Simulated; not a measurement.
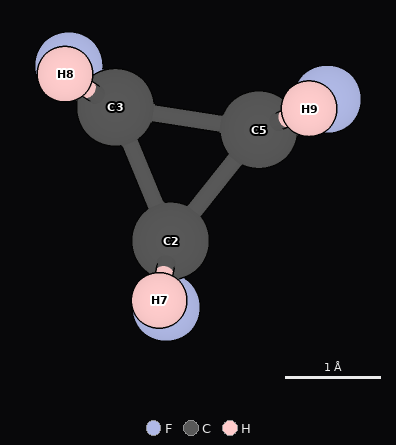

*The structure as given in the input (ball-and-stick view, seen on its broad side; atoms are numbered from 1 in the order of the input).*

Geometry relaxation of C3H3F3

System: C3H3F3, SMILES FC1C(F)C1F.
Method: RKS PBE-D4/def2-SVP.

The geometry: force-field start. Figures and captions count atoms from 1; the log counts them from 0 in places.

### Input
```yaml
crystal:
  periodic: [false, false, false]
  atoms:
    - {symbol: F, position_ang: [-1.329000, -1.402900, -0.179500]}
    - {symbol: C, position_ang: [-0.547300, -0.344000, -0.581100]}
    - {symbol: C, position_ang: [0.850600, -0.220100, 0.003200]}
    - {symbol: F, position_ang: [1.183500, -1.159900, 0.883800]}
    - {symbol: C, position_ang: [-0.266800, 0.740800, 0.411700]}
    - {symbol: F, position_ang: [-0.777900, 0.591300, 1.667700]}
    - {symbol: H, position_ang: [-0.701400, -0.060600, -1.618100]}
    - {symbol: H, position_ang: [1.669300, 0.134400, -0.619800]}
    - {symbol: H, position_ang: [-0.207000, 1.778500, 0.101100]}
basis:
  gaussian: {orbitals: def2-SVP}
hamiltonian: {xc: pbe, dispersion: d4}
relax: {f_tol: 0.03, max_steps: 200}
```

Run on 4 threads of Intel Xeon, 15 GiB of memory available, shared host.

Command:
```bash
dft run in.yaml --threads 4 --pin off --events-out ev --progress --plain --max-ram 10444MiB
```

### The program's output
```
Functional definition: PBE
  name "PBE"
  cite "Perdew, Burke & Ernzerhof, Phys. Rev. Lett. 77, 3865 (1996) doi:10.1103/PhysRevLett.77.3865"
  parent pbe
  parameter kappa = 0.804
  parameter beta = 0.06672455060314922
  exchange = pbe_x(kappa = kappa, mu = beta*pi^2/3)
  correlation = pbe_c(beta = beta)
1092 factors; their error is unknown
mean field evaluation 1: about -11284.5129 eV, gradient 3.9e1 eV
mean field evaluation 2: about -11283.5472 eV, gradient 4.4e1 eV
mean field evaluation 4: about -11288.1032 eV, gradient 3.5e0 eV
mean field evaluation 8: about -11288.0310 eV, gradient 8.8e-2 eV
mean field evaluation 16: about -11288.0310 eV, gradient 1.8e-5 eV
mean field -11288.03102905 eV, -414.8274890153 hartree, gradient 1.8e-5 eV, S^2 0.000000; 0 other end points of the search recorded, 0 dependent functions left out
the calculation of the forces begins
reference -11288.03104956 eV, -414.8274897690 hartree; 24, 24 occupied and 75, 75 virtual orbitals, 1092 factors
relax step   1: F+E_penalty+E_count = -11288.17757097 eV  Δ(F+E_penalty+E_count) = +0.000e0 eV  max|allowed force component| = 1.136e0 eV/Å  Δτ_max = 0.0000 Å  (27 SCF iters, accepted)
these checks for a lower state are left out or cut short: starts, cluster_reference, orbital_swaps, neighbouring_geometries, increment
1092 factors; their error is unknown
mean field -11288.08010470 eV, -414.8292925124 hartree, gradient 1.1e-5 eV, S^2 0.000000; 0 other end points of the search recorded, 0 dependent functions left out
the calculation of the forces begins
reference -11288.08012519 eV, -414.8292932653 hartree; 24, 24 occupied and 75, 75 virtual orbitals, 1092 factors
relax step   2: F+E_penalty+E_count = -11288.22652409 eV  Δ(F+E_penalty+E_count) = -4.895e-2 eV  max|allowed force component| = 4.477e-1 eV/Å  Δτ_max = 0.0277 Å  (30 SCF iters, accepted)
these checks for a lower state are left out or cut short: starts, cluster_reference, orbital_swaps, neighbouring_geometries, increment
1092 factors; their error is unknown
mean field -11288.08894795 eV, -414.8296174958 hartree, gradient 1.1e-5 eV, S^2 0.000000; 0 other end points of the search recorded, 0 dependent functions left out
the calculation of the forces begins
reference -11288.08896846 eV, -414.8296182495 hartree; 24, 24 occupied and 75, 75 virtual orbitals, 1092 factors
relax step   3: F+E_penalty+E_count = -11288.23533588 eV  Δ(F+E_penalty+E_count) = -8.812e-3 eV  max|allowed force component| = 1.077e-1 eV/Å  Δτ_max = 0.0168 Å  (30 SCF iters, accepted)
these checks for a lower state are left out or cut short: starts, cluster_reference, orbital_swaps, neighbouring_geometries, increment
1092 factors; their error is unknown
mean field evaluation 32: about -11288.1762 eV, gradient 1.2e0 eV
mean field -11288.08881709 eV, -414.8296126866 hartree, gradient 1.1e-5 eV, S^2 0.000000; 0 other end points of the search recorded, 0 dependent functions left out
the calculation of the forces begins
reference -11288.08883770 eV, -414.8296134442 hartree; 24, 24 occupied and 75, 75 virtual orbitals, 1092 factors
relax step   4: F+E_penalty+E_count = -11288.23528360 eV  Δ(F+E_penalty+E_count) = +5.227e-5 eV  max|allowed force component| = 8.494e-2 eV/Å  Δτ_max = 0.0143 Å  (30 SCF iters, rejected (line search))
these checks for a lower state are left out or cut short: starts, cluster_reference, orbital_swaps, neighbouring_geometries, increment
1092 factors; their error is unknown
mean field -11288.08953304 eV, -414.8296389974 hartree, gradient 1.1e-5 eV, S^2 0.000000; 0 other end points of the search recorded, 0 dependent functions left out
the calculation of the forces begins
reference -11288.08955359 eV, -414.8296397524 hartree; 24, 24 occupied and 75, 75 virtual orbitals, 1092 factors
relax step   5: F+E_penalty+E_count = -11288.23595947 eV  Δ(F+E_penalty+E_count) = -6.236e-4 eV  max|allowed force component| = 1.981e-2 eV/Å  Δτ_max = 0.0070 Å  (31 SCF iters, accepted)
1092 factors; their error is unknown
mean field evaluation 64: about -11288.0895 eV, gradient 4.5e-3 eV
```

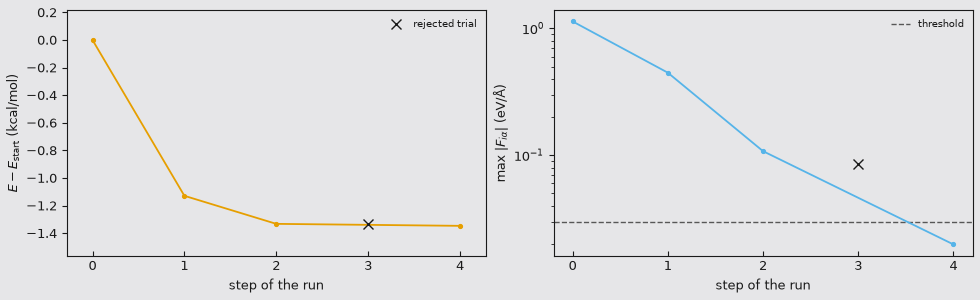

*Progress of the relaxation, step by step (the first geometry is step 0 here and step 1 in the log).*

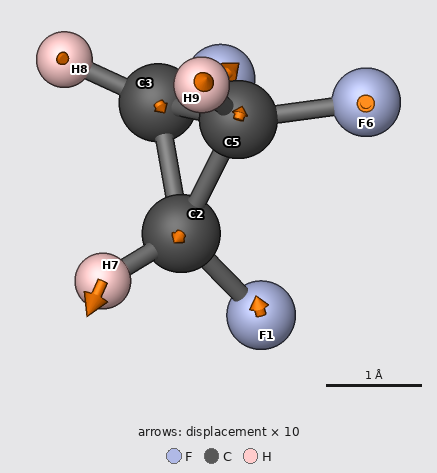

*The starting structure with the displacements as orange arrows, magnified 10 times (ball-and-stick view, seen at a tilt). The two geometries are laid on each other by the best rigid fit.*

After 4 geometry steps the energy has fallen by 1.35 kcal/mol. Largest force component: 1.1 eV/Å at the start, 0.02 eV/Å at the end. The line search rejected the trial step at point 3 (counted from 0) and went back. H7 moves most after the best rigid fit: 0.043 Å. Largest moves by element: H 0.043 Å, F 0.030 Å, C 0.016 Å. Among the contacts that change: C3–F4 1.330 → 1.358 Å, C5–H9 1.085 → 1.106 Å, C2–C5 1.497 → 1.518 Å, C2–H7 1.086 → 1.106 Å. (Atoms are counted from 1 in the order of the input.)

```
mean field -11288.08953304 eV, -414.8296389974 hartree, gradient 1.1e-5 eV, S^2 0.000000; 1 other end points of the search recorded, 0 dependent functions left out
the calculation of the forces begins
reference -11288.08955359 eV, -414.8296397524 hartree; 24, 24 occupied and 75, 75 virtual orbitals, 1092 factors
Total energy: -11288.23598002 eV, -414.8350208245 hartree
Atom 0 at    -1.313177    -1.387001    -0.174769 Å, force     0.002224     0.005794     0.007839 eV/Å
Atom 1 at    -0.553889    -0.342221    -0.594345 Å, force    -0.007016    -0.005162    -0.019810 eV/Å
Atom 2 at     0.836591    -0.222500     0.003046 Å, force     0.002646     0.000953     0.000767 eV/Å
Atom 3 at     1.191911    -1.167102     0.911890 Å, force     0.007903    -0.003664    -0.004879 eV/Å
Atom 4 at    -0.256431     0.743834     0.423477 Å, force    -0.006987     0.011129     0.010288 eV/Å
Atom 5 at    -0.771871     0.573262     1.668438 Å, force    -0.003125    -0.000662    -0.003325 eV/Å
Atom 6 at    -0.723394    -0.071524    -1.652970 Å, force     0.000730    -0.003015     0.003410 eV/Å
Atom 7 at     1.678902     0.128751    -0.621227 Å, force    -0.001002    -0.001057     0.005801 eV/Å
Atom 8 at    -0.214642     1.802001     0.105461 Å, force     0.004627    -0.004316    -0.000093 eV/Å
Dipole moment:     0.176945     0.416066    -0.496032 e Å
```

### Trajectory as extended XYZ (Å, eV, eV/Å), 5 frames, from step=1 to step=5
```
9
Properties=species:S:1:pos:R:3:forces:R:3 step=1 energy=-11288.17757
F    -1.3290   -1.4029   -0.1795    0.4891   0.5154  -0.1276
C    -0.5473   -0.3440   -0.5811   -0.3243  -0.5885   0.1657
C     0.8506   -0.2201    0.0032   -1.1355   0.3825  -0.2357
F     1.1835   -1.1599    0.8838    0.4511  -0.7363   0.8428
C    -0.2668    0.7408    0.4117    0.2289  -0.4521   0.7673
F    -0.7779    0.5913    1.6677    0.0767  -0.0356  -0.1452
H    -0.7014   -0.0606   -1.6181   -0.1916   0.0783  -0.6552
H     1.6693    0.1344   -0.6198    0.4658   0.1721  -0.3396
H    -0.2070    1.7785    0.1011   -0.0602   0.6642  -0.2725
9
Properties=species:S:1:pos:R:3:forces:R:3 step=2 energy=-11288.22652
F    -1.3157   -1.3967   -0.1843    0.1550   0.2362  -0.0487
C    -0.5518   -0.3392   -0.5889   -0.1356  -0.4108   0.0396
C     0.8434   -0.2288    0.0045   -0.4477   0.3758  -0.1812
F     1.1894   -1.1615    0.9108    0.1558  -0.3103   0.2800
C    -0.2601    0.7407    0.4192    0.1092  -0.0726   0.3418
F    -0.7681    0.5831    1.6729    0.0360  -0.0260  -0.1147
H    -0.7169   -0.0574   -1.6393   -0.0419   0.0076  -0.1857
H     1.6742    0.1255   -0.6245    0.1591   0.0211  -0.0614
H    -0.2203    1.7919    0.0986    0.0099   0.1790  -0.0696
9
Properties=species:S:1:pos:R:3:forces:R:3 step=3 energy=-11288.23534
F    -1.3153   -1.3890   -0.1802    0.0188   0.0247   0.0139
C    -0.5538   -0.3422   -0.5928   -0.0258  -0.0640  -0.0469
C     0.8381   -0.2252    0.0041   -0.0752   0.1077  -0.0577
F     1.1914   -1.1662    0.9145    0.0343  -0.0447   0.0252
C    -0.2574    0.7424    0.4235    0.0330   0.0413   0.0441
F    -0.7669    0.5767    1.6720   -0.0108  -0.0161  -0.0263
H    -0.7209   -0.0682   -1.6515    0.0038  -0.0049   0.0178
H     1.6775    0.1289   -0.6231    0.0078  -0.0266   0.0265
H    -0.2188    1.8003    0.1027    0.0142  -0.0174   0.0035
9
Properties=species:S:1:pos:R:3:forces:R:3 step=4 energy=-11288.23528 accepted=F
F    -1.3097   -1.3840   -0.1690    0.0154   0.0260  -0.0119
C    -0.5529   -0.3396   -0.5980   -0.0020  -0.0502   0.0769
C     0.8387   -0.2208    0.0005   -0.0849  -0.0088   0.0446
F     1.1869   -1.1674    0.9108    0.0127   0.0074  -0.0156
C    -0.2557    0.7466    0.4208   -0.0005  -0.0751   0.0500
F    -0.7721    0.5686    1.6655    0.0051   0.0081  -0.0303
H    -0.7298   -0.0784   -1.6562    0.0156   0.0340  -0.0394
H     1.6852    0.1263   -0.6177    0.0199   0.0265  -0.0342
H    -0.2165    1.8061    0.1123    0.0188   0.0322  -0.0401
9
Properties=species:S:1:pos:R:3:forces:R:3 step=5 energy=-11288.23596
F    -1.3132   -1.3870   -0.1748    0.0022   0.0058   0.0078
C    -0.5539   -0.3422   -0.5943   -0.0070  -0.0052  -0.0198
C     0.8366   -0.2225    0.0030    0.0026   0.0010   0.0008
F     1.1919   -1.1671    0.9119    0.0079  -0.0037  -0.0049
C    -0.2564    0.7438    0.4235   -0.0070   0.0111   0.0103
F    -0.7719    0.5733    1.6684   -0.0031  -0.0007  -0.0033
H    -0.7234   -0.0715   -1.6530    0.0007  -0.0030   0.0034
H     1.6789    0.1288   -0.6212   -0.0010  -0.0011   0.0058
H    -0.2146    1.8020    0.1055    0.0046  -0.0043  -0.0001
```

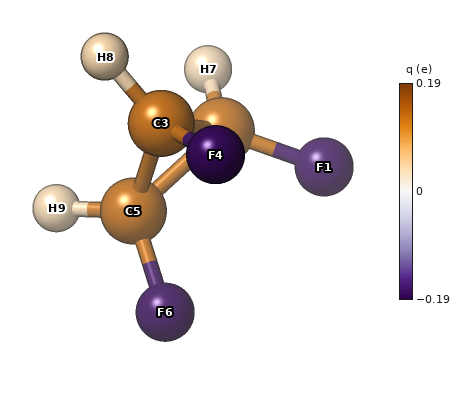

*Mulliken charges, as the colour of each atom (ball-and-stick view, seen at an oblique angle; atoms are numbered from 1 in the order of the input; Mulliken charges depend strongly on the basis).*

By element: F −0.18, C +0.14 and H +0.04 e.

### Summary

- outcome: converged
- total energy: −11288.2360 eV
- mean-field energy: −11288.0896 eV
- dispersion energy: −0.1464 eV
- SCF solution under orbital rotations: stable
- largest force (length of the vector) at the end: 0.022 eV/Å
- dipole moment: 3.22 D
- wall time: 5.5 s (CPU time 19 s)
- peak memory: 0.21 GiB
